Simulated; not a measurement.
# MgF2 (P4_2/mnm): Be_Mg, q = 0, part 2 of 2

One charge state (0) of a substitutional impurity in MgF2 (P4_2/mnm), run in a cell of 72 host atoms with 1 Mg taken out and 1 Be put in.

Plane-wave PAW DFT, PBEsol; relaxation and single points of a defect supercell.

So far: Set-up; Geometry, PBEsol.

## (3) Levels and charges at this geometry

Level of this step: plane-wave PAW DFT, PBEsol; single point of a neutral defect supercell on the structure relaxed with PBEsol; PAW set soft_1.

Defect states can disperse in a cell of this size, so the energy is taken again at a 2×2×2 shifted mesh, on the relaxed structure. This run also reports how far each state near the gap is spread.

The sampling is now a 2×2×2 shifted mesh.

q0.point/input.yaml reads:

```yaml
crystal:
  checkpoint: "../q0.relax.run"
  host: checkpoint
basis:
  ecutwfc: 420
  xc_grid: 2
hamiltonian:
  xc: pbesol
  pseudopotentials: { kind: paw, paw: { folder: soft_1 }, xc_functional: pbe }
kpoints:
  mp_grid: { grid: [2, 2, 2], shift: [0.5, 0.5, 0.5] }
scf:
  occupations: { method: fermi_dirac, width: 0.01 }
  max_iter: 60
output:
  forces: true
  eigenvalues: true
  charged_corrections:
    epsilon: [2.03, 2.03, 2.06]
    static_epsilon: [5.73, 5.73, 4.84]
    defect_position: [0.5, 0.5, 0.666667]
  eigenstates: { localisation: true }
  populations: true
  band_densities: [{ bands: [v1, v1] }, { bands: [c1, c1] }]
  write_density: true
  write_potential: true
  volumetric_format: npy
  elf: true
checkpoint:
  read: "../q0.relax.run"
  write: "../q0.point.run"
  compress: false
  write_wavefunctions: false
  write_every: 100000
```

Command:

```sh
$ dft run input.yaml --threads 4 --pin off --max-ram 7536MiB --backend cpu --events-out ev --progress --plain --runs-dir out
```

Numbers of over 12 decimals in the logs are rounded to 6 here.

What it wrote:

```text
[...]
crystal.checkpoint: the structure is that of <dir>, a `relax` run, at its step 5: its result, under pbesol at a charge of 0 e; 72 atoms read, 0 with a starting moment; crystal.structure_sha256 for this input is
[...]
Crystal: 72 atoms, lattice volume = 791.292 Å³
Basis set: ecut = 420 eV, 15483 PW (Γ), exchange–correlation on 128×128×128 points (8 copies of the dense FFT grid, shifted against one another)
Bands: 356, of which v1, the nominal top of the filled ones, is band 284 counted from 1 (283 counted from 0)
Symmetry: 1 space group operations
[...]
k-points: 4 of 8 (time reversal used)
[...]
Stability of the state it starts from, as read at its close in the unpolarized treatment: not read negative (Ritz values of 1 − χ₀K, real part plus size of imaginary part, from 1.1 to 1.2, by its mixing steps under no symmetry)
[...]
iter 1 solved again at ethr=3.33e-8 eV; its pass at ethr=3.10e-3 eV (dr2=1.89e-4 eV) is discarded
[...]
SCF iter   3: F=-82606.964732 eV  HF=-82606.964732 eV  |F-HF|=7.57e-9  |Δ(HF+E_count)|=   5.21e-7  Δρ=2.13e-6  dr2=1.66e-8  ethr=1.76e-11  ⟨swp⟩=11.0  Hψ=9377  notcnv=0
SCF 1 converged in 3 iterations: F = -82606.964732 eV  dr2 = 1.66e-8
[...]
SCF converged after 3 iterations
Free energy (F): -82606.964732 eV
[...]
Internal energy: -82606.964732 eV  (E = F + TS)
E sigma→0 (E₀):  -82606.964732 eV
Fermi energy:    5.825940 eV
[...]
--- Forces (eV/Å), atoms counted from 1 ---
  atom   1  Mg     0.00031902    -0.00181546     0.00061629
  atom   2  Mg     0.00075893     0.00197814     0.00000623
  [... 12 atoms left out ...]
  atom  15  F     -0.00364777    -0.00247832    -0.00092166
  [... 12 atoms left out ...]
  atom  28  F      0.00595007    -0.00787994     0.00052476
  [... 5 atoms left out ...]
  atom  34  F      0.00440589    -0.00524581    -0.00142955
  [... 13 atoms left out ...]
  atom  48  F     -0.00208761     0.00419955     0.00254610
  [... 2 atoms left out ...]
  atom  51  F     -0.00041477    -0.00225534    -0.00039393
  [... 2 atoms left out ...]
  atom  54  F     -0.00164861     0.00242611    -0.00190443
  [... 1 atom left out ...]
  atom  56  Mg    -0.00126454     0.00269689     0.00715234
  [... 5 atoms left out ...]
  atom  62  Mg    -0.00085845     0.00157313    -0.00844601
  [... 5 atoms left out ...]
  atom  68  Be     0.00722712     0.00522024     0.00109727
  [... 2 atoms left out ...]
  atom  71  F     -0.00242461    -0.00065993     0.00032783
  [... 1 atom left out ...]
  max |Σ_I F_I| component: 2.17e-5 eV/Å
--- Band table (eV) ---
[...]
[... further k-points left out ...]
--- Löwdin populations: 72 sites ---
  site symbol       q [e]
     0     Mg      8.3439
     1     Mg      8.3445
  [... 12 atoms left out ...]
    14      F      7.7529
  [... 12 atoms left out ...]
    27      F      7.7527
  [... 5 atoms left out ...]
    33      F      7.7527
  [... 13 atoms left out ...]
    47      F      7.7528
  [... 2 atoms left out ...]
    50      F      7.7769
  [... 2 atoms left out ...]
    53      F      7.7528
  [... 1 atom left out ...]
    55     Mg      8.3445
  [... 5 atoms left out ...]
    61     Mg      8.3445
  [... 5 atoms left out ...]
    67     Be      0.3906
  [... 2 atoms left out ...]
    70      F      7.7542
  [... 1 atom left out ...]
  spilling = 0.004534 (of n_electrons = 568.000000)
--- Band densities, each state counted as filled ---
  window                                       electrons  max residual (eV)  cut levels
  bands: [v1, v1]                               2.000000             1.1e-9           0
  bands: [c1, c1]                               2.000000             2.8e-4           0
```

Run time: 67 s. Hardware: 4 threads of Arm Neoverse V2, shared host; peak memory 4.8 GiB.

Reading the cycles: dr2 is the Hartree energy of the density residual (eV), the measure of convergence; HF is the Harris–Foulkes estimate of the energy, which meets the free energy F at convergence.

Under PBEsol at a 2×2×2 shifted mesh the largest force component on this structure is 0.01 eV/Å.

States next to the filling edge at the first k-point, on the run's own zero (eigenstates.tsv). The participation number counts the atoms that a state is spread over, of 72; bands count from 0.

```
spin  band  energy (eV)  occupation  participation  largest share on  share
both   278        1.781        2.00           15.4               F71   0.12
both   279        1.797        2.00           32.8               F15   0.07
both   280        1.815        2.00           26.6               F34   0.06
both   281        1.820        2.00           29.8               F15   0.10
both   282        1.935        2.00           29.5               F71   0.11
both   283        2.131        2.00           10.2               F71   0.23
both   284        9.521        0.00           70.4               F24   0.02
both   285       10.727        0.00           55.6               F27   0.03
both   286       10.749        0.00           54.1                F3   0.03
both   287       10.851        0.00           64.0               F57   0.03
both   288       11.746        0.00           63.7               F22   0.02
```

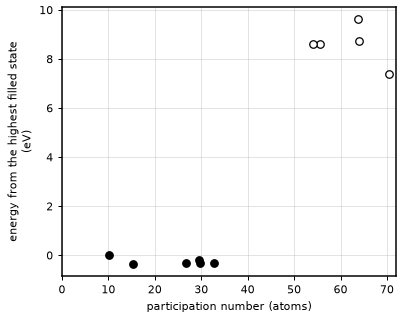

States next to the filling edge at the first k-point: energy against spread. Filled marks are occupied, open marks empty.

Under PBEsol at the first k-point of a 2×2×2 shifted mesh, the highest filled state is spread over 10 of 72 atoms, and the lowest empty one, 7.39 eV above it, is spread over 70 of 72 atoms.

Löwdin populations of the atoms near the centre, and their excess over far atoms of the same element, which can also hold differences between inequivalent host sites (the log counts sites from 0):

```
atom  distance from the centre (Å)  electrons  excess
Be68                          0.03      0.391       -
 F34                          1.81      7.753  -0.023
 F54                          1.81      7.753  -0.023
 F48                          1.81      7.753  -0.023
 F28                          1.81      7.753  -0.023
 F15                          1.84      7.753  -0.023
 F71                          1.86      7.754  -0.022
Mg56                          3.00      8.345   0.000
```

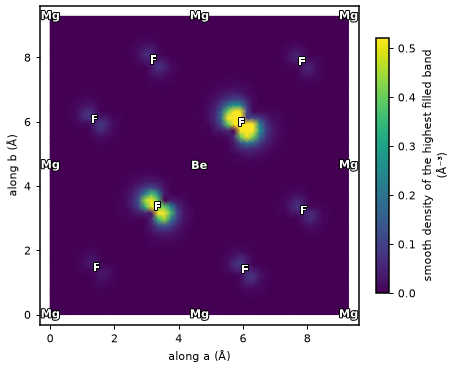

Smooth density of the highest filled band in the ab plane at fractional z = 0.667, through the centre, with atoms of Mg and F and Be within 0.45 Å of it.

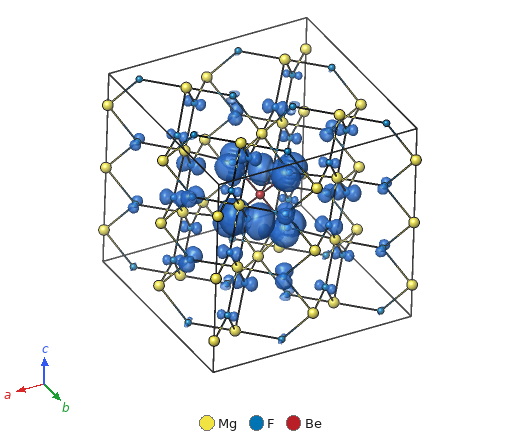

Surface of smooth density of the highest filled band = 0.018 Å⁻³, which holds about 70 % of the integral of its size.

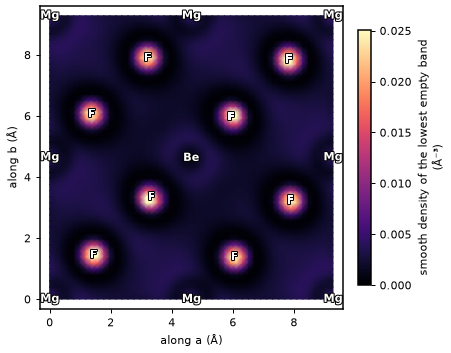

Smooth density of the lowest empty band in the ab plane at fractional z = 0.667, through the centre, with atoms of Mg and F and Be within 0.45 Å of it.

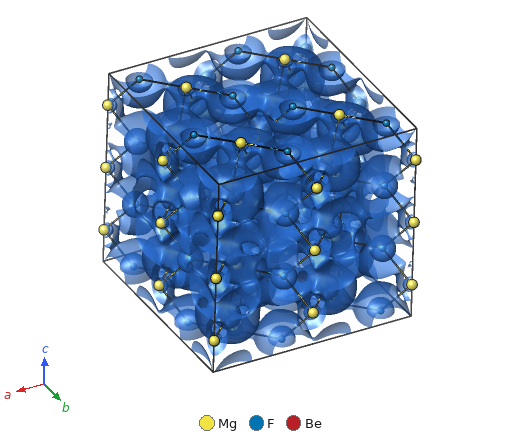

Surface of smooth density of the lowest empty band = 0.0025 Å⁻³, which holds about 70 % of the integral of its size.

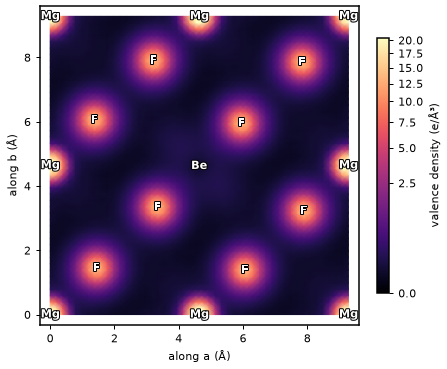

Valence density in the ab plane at fractional z = 0.667, through the centre, with atoms of Mg and F and Be within 0.45 Å of it. It is the smooth field of the valence electrons, not physical close to the nuclei. The colour scale is stretched toward low values.

## (4) Outcome

* charge: 0
* total moment: none, the run has no spin polarisation
* energy gained in the first finished relaxation of this state as set up: 1.62 eV, from the randomly displaced start
* largest displacement from the ideal sites: 0.20 Å
* neighbours of Be68: F 1.81, F 1.81, F 1.81, F 1.81, F 1.81, F 1.89 Å
* move of Be68 off its site: 0.03 Å
* highest filled state at the first k-point: spread over 10 of 72 atoms
* lowest empty state at the first k-point: 7.39 eV above it, spread over 70 of 72 atoms

**Reading.** At charge 0 the cell relaxes by 1.62 eV from its start (a figure that depends in part on that start) in its first finished relaxation; after the last one (PBEsol) atoms stand up to 0.20 Å from the ideal sites; at the first k-point the highest filled state is spread over 10 of 72 atoms and the lowest empty one lies 7.39 eV above it. place-levels (PBEsol) holds charge 0 at 0 μB, and puts (+1/0) at 0.00 eV (with band filling) and (0/−1) at 6.93 eV (with band filling) above the valence top, with a gap of 6.89 eV. The energy fell by 1.622 eV from the randomly displaced start; against the sites as typed, F34 ends farthest off, by 0.20 Å, once the mean shift is taken out. Keep in mind: PBEsol makes the gap too small and tends to spread out bound carriers.

[Logs are printed without paths, hosts, clocks, repeated set-up lines and the standing remarks that a program may print on its own settings, such as how far it seeks lower states.]

[Hosts, paths, dates, database ids (printed as entryN), source tags and the programs' standing remarks are cut or masked in the printed files.]

[A defect's name tells the site on which it was built; relaxed atoms can leave that site.]

[For some hosts the program warned that the k-mesh of the response run may be too coarse for force constants and the static dielectric constant; such warnings are not shown here.]
